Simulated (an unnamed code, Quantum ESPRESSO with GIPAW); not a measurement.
**Solid-state NMR of Al2O3 by GIPAW**

Aim: the magnetic shielding tensor of every site in Al2O3 and the field gradients at its nuclei.

Program: Quantum ESPRESSO with GIPAW 8.0dev (patched build). Level of theory: DFT, PBEsol, plane-wave PAW (pslibrary 1.0.0 recipes), scalar-relativistic, GIPAW; a patched development version of the program. Results are calculated unless marked as measured.

### 1. Set-up

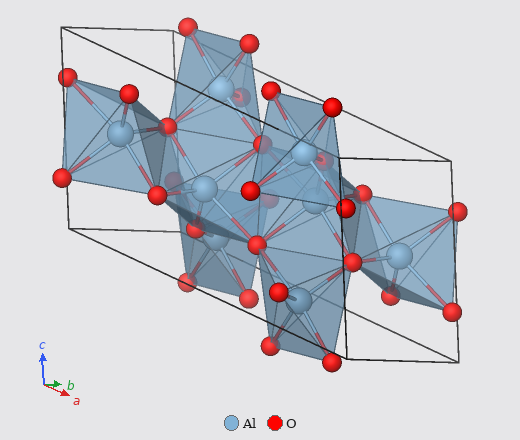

The starting structure, seen slightly off an axis (aluminium light blue, oxygen red). This picture shows the conventional cell, with its axes. Some periodic images of atoms are drawn too.

The cell is a computed entry of the Materials Project; it need not be the form that is stable at ambient conditions.

This structure had its atoms relaxed beforehand (DFT, PBEsol, plane-wave PAW (pslibrary 1.0.0 recipes), Quantum ESPRESSO with GIPAW), starting from the database entry, since shieldings follow bond lengths closely.

### 2. Self-consistent run

First the ground state. The response equations take the occupied wavefunctions as exact, so conv_thr is set much tighter than for an energy. No empty states are asked for: the response is solved without them. The mesh has a spacing of 0.34 Å⁻¹ at most. The PAW files were made with ld1.x from the pslibrary 1.0.0 recipes, with GIPAW reconstruction switched on.

Contents of scf.in:

```
&control
  calculation = 'scf'
  prefix = 'x'
  outdir = './tmp/'
  pseudo_dir = './'
/
&system
  ibrav = 0
  nat = 10
  ntyp = 2
  ecutwfc = 55
  ecutrho = 330
  nbnd = 24
/
&electrons
  conv_thr = 1.0d-10
  mixing_beta = 0.7
  electron_maxstep = 100
/
ATOMIC_SPECIES
  Al 26.982 Al.pbesol-n-kjpaw_psl.1.0.0-gipaw.UPF
  O 15.999 O.pbesol-n-kjpaw_psl.1.0.0-gipaw.UPF
CELL_PARAMETERS angstrom
  4.43347718 -2.86989632 0.00000000
  4.43347718 2.86989632 0.00000000
  -2.18855244 0.00000000 4.65785657
ATOMIC_POSITIONS crystal
  Al 0.74360692 0.92647061 0.42071259
  Al 0.25639308 0.07352939 0.57928741
  Al 0.92647061 0.74360692 0.92071259
  Al 0.07352939 0.25639308 0.07928741
  O 0.39342394 0.17573358 0.35097484
  O 0.95758125 0.04241875 0.25000000
  O 0.82426642 0.60657606 0.14902516
  O 0.60657606 0.82426642 0.64902516
  O 0.04241875 0.95758125 0.75000000
  O 0.17573358 0.39342394 0.85097484
K_POINTS automatic
  4 4 4 0 0 0
```

Run with:

```bash
$ mpirun -np 4 pw.x -nk 4 -in scf.in > scf.out
```

Log:

```text
using ibrav=0 with symmetry is DISCOURAGED, use correct ibrav instead

     bravais-lattice index     =            0
     lattice parameter (alat)  =       9.9802  a.u.
     unit-cell volume          =     799.8773 (a.u.)^3
     number of atoms/cell      =           10
     number of atomic types    =            2
     number of electrons       =        48.00
     number of Kohn-Sham states=           24
     kinetic-energy cutoff     =      55.0000  Ry
     charge density cutoff     =     330.0000  Ry
     scf convergence threshold =      1.0E-10
     mixing beta               =       0.7000
     number of iterations used =            8  plain     mixing
     Exchange-correlation= SLA-PW-PSX-PSC
                           (   1   4  10   8   0   0   0)
[...]
Al                3.00    26.98200     Al( 1.00)
     O                 6.00    15.99900     O ( 1.00)

      4 Sym. Ops., with inversion, found ( 2 have fractional translation)
[...]
number of k points=    24
[...]
Dense  grid:    81015 G-vectors     FFT dimensions: (  60,  60,  60)

     Smooth grid:    44125 G-vectors     FFT dimensions: (  48,  48,  48)

     Check: negative core charge=   -0.000002

     Initial potential from superposition of free atoms

     starting charge      47.9912, renormalised to      48.0000
     Starting wfcs are   40 randomized atomic wfcs

     Self-consistent Calculation

     iteration #  1     ecut=    55.00 Ry     beta= 0.70
     Davidson diagonalization with overlap
     ethr =  1.00E-02,  avg # of iterations =  1.0

     total energy              =    -400.48446764 Ry
     estimated scf accuracy    <       2.84051072 Ry

     iteration #  2     ecut=    55.00 Ry     beta= 0.70
     Davidson diagonalization with overlap
     ethr =  5.92E-03,  avg # of iterations =  4.1

     total energy              =    -402.23450386 Ry
     estimated scf accuracy    <       0.78311565 Ry

     iteration #  3     ecut=    55.00 Ry     beta= 0.70
     Davidson diagonalization with overlap
     ethr =  1.63E-03,  avg # of iterations =  2.5

     total energy              =    -402.12297346 Ry
     estimated scf accuracy    <       0.32339765 Ry

[...]
c_bands: 3 eigenvalues not converged on the other pools
[...]
total energy              =    -402.31889045 Ry
[...]
iteration # 36     ecut=    55.00 Ry     beta= 0.70
     Davidson diagonalization with overlap
     ethr =  4.17E-12,  avg # of iterations =  4.0

     total energy              =    -402.31889044 Ry
     estimated scf accuracy    <          1.9E-09 Ry

     iteration # 37     ecut=    55.00 Ry     beta= 0.70
     Davidson diagonalization with overlap
     ethr =  3.96E-12,  avg # of iterations =  3.2

     End of self-consistent calculation
     [one-electron energies left out]

!    total energy              =    -402.31889045 Ry
     total all-electron energy =     -2840.203588 Ry
     estimated scf accuracy    <          1.9E-11 Ry

     The total energy is the sum of the following terms:
     one-electron contribution =     -94.15827115 Ry
     hartree contribution      =      76.38806080 Ry
     xc contribution           =     -55.62682226 Ry
     ewald contribution        =    -139.10683381 Ry
     one-center paw contrib.   =    -189.81502402 Ry

     convergence has been achieved in  37 iterations
[...]
JOB DONE.
```

The job ended after 2.2 min (4 MPI ranks of Arm Neoverse V1, shared host; peak memory 0.74 GiB).

It converged in 37 cycles to an estimated accuracy of 2e-11 Ry, on 24 irreducible k-points.

### 3. Shieldings

The job finds the current that a weak uniform field induces (applied as a long wave, q_gipaw) and the field that this current makes at each nucleus. On atoms with p or d valence electrons much of the paramagnetic part arises close to the nucleus, where the PAW partial waves rebuild the true states. pawproj makes the reconstruction use the PAW data sets' own projectors.

Contents of nmr.in:

```
&inputgipaw
  job = 'nmr'
  prefix = 'x'
  tmp_dir = './tmp/'
  restart_mode = 'from_scratch'
  verbosity = 'low'
  q_gipaw = 0.01
  spline_ps = .true.
  conv_threshold = 1.0d-11
  use_nmr_macroscopic_shape = .false.
  pawproj(1) = .true.
  pawproj(2) = .true.
/
```

Run with:

```bash
$ mpirun -np 4 gipaw.x -in nmr.in > nmr.out
```

Log:

```text
[banner, memory and clock lines left out]
[a note of our patched build left out]

     Parallelizing q-star over 1 images

     IMPORTANT: XC functional enforced from input :
     Exchange-correlation= PBESOL
                           (   1   4  10   8   0   0   0)
     Any further DFT definition will be discarded
     Please, verify this is what you really want

     Check: negative core charge=   -0.000002
[...]
alpha_pv=     36.9796 eV

     spline_ps is .false., expect some extrapolation errors

     q-space interpolation up to    66.00 Rydberg

     GIPAW job: nmr
     NMR macroscopic correction: no
[...]
Computing the magnetic susceptibility     isolve=0    ethr=  0.1000E-10
     Starting from scratch
     k-point #    1 of    24      pool #  1    cpu time:       1.2
[...]
End of magnetic susceptibility calculation

     f-sum rule (1st term):
           -45.0837          0.0000          0.0049
             0.0000        -45.1022          0.0000
             0.0042          0.0000        -45.1068

     f-sum rule (2nd term):
            -1.0095          0.0000         -0.0035
             0.0000         -0.9893          0.0000
            -0.0028         -0.0000         -0.9868

     f-sum rule (should be   -46.0878):
           -46.0932          0.0000          0.0014
             0.0000        -46.0914          0.0000
             0.0014          0.0000        -46.0935

[... susceptibilities left out ...]
     Contributions to the NMR chemical shifts: -------------------------------

     Macroscopic shape contribution in ppm:                    0.00
             0.0000          0.0000          0.0000
             0.0000          0.0000          0.0000
             0.0000          0.0000          0.0000

     Core contribution in ppm:

     Atom  1  Al  pos: (  1.227635  0.099370  0.371049)  core sigma:         765.91
     Atom  2  Al  pos: (  0.036904 -0.099370  0.510905)  core sigma:         765.91
     Atom  3  Al  pos: (  1.020437 -0.099370  0.812026)  core sigma:         765.91
     Atom  4  Al  pos: (  0.244103  0.099370  0.069928)  core sigma:         765.91
     Atom  5  O   pos: (  0.332347 -0.118295  0.309544)  core sigma:         270.50
     Atom  6  O   pos: (  0.735869 -0.497307  0.220489)  core sigma:         270.50
     Atom  7  O   pos: (  1.139392 -0.118295  0.131433)  core sigma:         270.50
     Atom  8  O   pos: (  0.932193  0.118295  0.572411)  core sigma:         270.50
     Atom  9  O   pos: (  0.528671  0.497307  0.661466)  core sigma:         270.50
     Atom 10  O   pos: (  0.125148  0.118295  0.750521)  core sigma:         270.50

     Bare contribution in ppm:

     Atom  1  Al  pos: (  1.227635  0.099370  0.371049)  bare sigma:         -18.38
[...]
Atom  2  Al  pos: (  0.036904 -0.099370  0.510905)  bare sigma:         -18.38
[...]
Atom  3  Al  pos: (  1.020437 -0.099370  0.812026)  bare sigma:         -18.38
[...]
Atom  4  Al  pos: (  0.244103  0.099370  0.069928)  bare sigma:         -18.38
[...]
Atom  5  O   pos: (  0.332347 -0.118295  0.309544)  bare sigma:          53.59
[...]
Atom  6  O   pos: (  0.735869 -0.497307  0.220489)  bare sigma:          43.97
[...]
Atom  7  O   pos: (  1.139392 -0.118295  0.131433)  bare sigma:          53.59
[...]
Atom  8  O   pos: (  0.932193  0.118295  0.572411)  bare sigma:          53.59
[...]
Atom  9  O   pos: (  0.528671  0.497307  0.661466)  bare sigma:          43.97
[...]
Atom 10  O   pos: (  0.125148  0.118295  0.750521)  bare sigma:          53.59
[...]
Diamagnetic contribution in ppm:

     Atom  1  Al  pos: (  1.227635  0.099370  0.371049)  dia sigma:           2.29
[...]
Atom  2  Al  pos: (  0.036904 -0.099370  0.510905)  dia sigma:           2.29
[...]
Atom  3  Al  pos: (  1.020437 -0.099370  0.812026)  dia sigma:           2.29
[...]
Atom  4  Al  pos: (  0.244103  0.099370  0.069928)  dia sigma:           2.29
[...]
Atom  5  O   pos: (  0.332347 -0.118295  0.309544)  dia sigma:          18.14
[...]
Atom  6  O   pos: (  0.735869 -0.497307  0.220489)  dia sigma:          17.94
[...]
Atom  7  O   pos: (  1.139392 -0.118295  0.131433)  dia sigma:          18.14
[...]
Atom  8  O   pos: (  0.932193  0.118295  0.572411)  dia sigma:          18.14
[...]
Atom  9  O   pos: (  0.528671  0.497307  0.661466)  dia sigma:          17.94
[...]
Atom 10  O   pos: (  0.125148  0.118295  0.750521)  dia sigma:          18.14
[...]
Paramagnetic contribution in ppm:

     Atom  1  Al  pos: (  1.227635  0.099370  0.371049)  para sigma:        -241.38
[...]
Atom  2  Al  pos: (  0.036904 -0.099370  0.510905)  para sigma:        -241.38
[...]
Atom  3  Al  pos: (  1.020437 -0.099370  0.812026)  para sigma:        -241.38
[...]
Atom  4  Al  pos: (  0.244103  0.099370  0.069928)  para sigma:        -241.38
[...]
Atom  5  O   pos: (  0.332347 -0.118295  0.309544)  para sigma:          54.09
[...]
Atom  6  O   pos: (  0.735869 -0.497307  0.220489)  para sigma:          34.26
[...]
Atom  7  O   pos: (  1.139392 -0.118295  0.131433)  para sigma:          54.09
[...]
Atom  8  O   pos: (  0.932193  0.118295  0.572411)  para sigma:          54.09
[...]
Atom  9  O   pos: (  0.528671  0.497307  0.661466)  para sigma:          34.26
[...]
Atom 10  O   pos: (  0.125148  0.118295  0.750521)  para sigma:          54.09
[...]
Paramagnetic US occ-occ contribution in ppm:

     Atom  1  Al  pos: (  1.227635  0.099370  0.371049)  para_oo sigma:          -1.38
[...]
Atom  2  Al  pos: (  0.036904 -0.099370  0.510905)  para_oo sigma:          -1.38
[...]
Atom  3  Al  pos: (  1.020437 -0.099370  0.812026)  para_oo sigma:          -1.38
[...]
Atom  4  Al  pos: (  0.244103  0.099370  0.069928)  para_oo sigma:          -1.38
[...]
Atom  5  O   pos: (  0.332347 -0.118295  0.309544)  para_oo sigma:          -1.01
[...]
Atom  6  O   pos: (  0.735869 -0.497307  0.220489)  para_oo sigma:          -0.90
[...]
Atom  7  O   pos: (  1.139392 -0.118295  0.131433)  para_oo sigma:          -1.01
[...]
Atom  8  O   pos: (  0.932193  0.118295  0.572411)  para_oo sigma:          -1.01
[...]
Atom  9  O   pos: (  0.528671  0.497307  0.661466)  para_oo sigma:          -0.90
[...]
Atom 10  O   pos: (  0.125148  0.118295  0.750521)  para_oo sigma:          -1.01
[...]
Paramagnetic US L_R Q_R contribution in ppm:

     Atom  1  Al  pos: (  1.227635  0.099370  0.371049)  para_lq sigma:          -1.81
[...]
Atom  2  Al  pos: (  0.036904 -0.099370  0.510905)  para_lq sigma:          -1.81
[...]
Atom  3  Al  pos: (  1.020437 -0.099370  0.812026)  para_lq sigma:          -1.81
[...]
Atom  4  Al  pos: (  0.244103  0.099370  0.069928)  para_lq sigma:          -1.81
[...]
Atom  5  O   pos: (  0.332347 -0.118295  0.309544)  para_lq sigma:        -205.99
[...]
Atom  6  O   pos: (  0.735869 -0.497307  0.220489)  para_lq sigma:        -207.65
[...]
Atom  7  O   pos: (  1.139392 -0.118295  0.131433)  para_lq sigma:        -205.99
[...]
Atom  8  O   pos: (  0.932193  0.118295  0.572411)  para_lq sigma:        -205.99
[...]
Atom  9  O   pos: (  0.528671  0.497307  0.661466)  para_lq sigma:        -207.65
[...]
Atom 10  O   pos: (  0.125148  0.118295  0.750521)  para_lq sigma:        -205.99
[...]
Total NMR chemical shifts in ppm: ---------------------------------------
     (adopting the Simpson convention for anisotropy and asymmetry)-----------

     Atom  1  Al  pos: (  1.227635  0.099370  0.371049)  Total sigma:         505.25
           459.3552          0.6947         27.6809
             2.9196        547.2592         17.2983
            27.3929         10.9820        509.1418

     Al      1    anisotropy:    -87.44    eta:    0.6472
[...]
Atom  2  Al  pos: (  0.036904 -0.099370  0.510905)  Total sigma:         505.25
[... its tensor is left out ...]
     Atom  3  Al  pos: (  1.020437 -0.099370  0.812026)  Total sigma:         505.25
[... its tensor is left out ...]
     Atom  4  Al  pos: (  0.244103  0.099370  0.069928)  Total sigma:         505.25
[... its tensor is left out ...]
     Atom  5  O   pos: (  0.332347 -0.118295  0.309544)  Total sigma:         189.32
           190.9280         -4.4420         -1.6672
            -3.4855        193.2384        -22.5128
            -0.0366        -19.2760        183.7972

     O       5    anisotropy:    -33.95    eta:    0.8522
[...]
Atom  6  O   pos: (  0.735869 -0.497307  0.220489)  Total sigma:         158.11
           189.0238         -0.0000         -4.8765
             0.0000        143.8719          0.0000
            -0.2104          0.0000        141.4346

     O       6    anisotropy:     46.57    eta:    0.0829
[...]
Atom  7  O   pos: (  1.139392 -0.118295  0.131433)  Total sigma:         189.32
[... its tensor is left out ...]
     Atom  8  O   pos: (  0.932193  0.118295  0.572411)  Total sigma:         189.32
[... its tensor is left out ...]
     Atom  9  O   pos: (  0.528671  0.497307  0.661466)  Total sigma:         158.11
[... its tensor is left out ...]
     Atom 10  O   pos: (  0.125148  0.118295  0.750521)  Total sigma:         189.32
[... its tensor is left out ...]
```

Elapsed: 10 min, on 4 MPI ranks; peak memory 0.43 GiB.

The f-sum rule is met to 0.0057 of 46.1 (0.01 %). Converged shieldings require that this miss be small, but a small miss does not prove them.

From the symmetric part of each tensor, with principal values σ11 ≤ σ22 ≤ σ33: σ_iso is their mean, the span is σ33 − σ11 and the skew 3(σ_iso − σ22)/span. (gipaw.x prints an anisotropy in another convention.)

```tsv
site	atom no.	atoms in cell	σ_iso (ppm)	span (ppm)	skew
Al	1	4	505.3	106.3	-0.29
O(1)	5	4	189.3	43.6	-0.12
O(2)	6	2	158.1	47.9	0.89
```

The macroscopic shape term is switched off. For a spherical sample the valence susceptibility of this run would add about 8 ppm to every site, a rough estimate, since the susceptibility converges slowly and lacks part of the PAW terms. Differences within the crystal don't depend on it, but shieldings of different compounds can't be compared to better than a few ppm without it.

In this run the largest span is that of Al (site symmetry 1), with principal values 447.0, 515.5 and 553.3 ppm.

(Continued in part 2 of 2.)

[Banner, clock, file and message-heading lines were taken out of the pw.x and gipaw.x logs.]

[Logs are printed without paths, hosts, clocks, repeated set-up lines and the standing remarks that a program may print on its own settings, such as how far it seeks lower states.]

[Hosts, paths, dates, database ids (printed as entryN), source tags and the programs' standing remarks are cut or masked in the printed files.]

[Where no reference line passes its bar on scatter, no shift is given, so a measured shift of this compound may stand uncompared.]
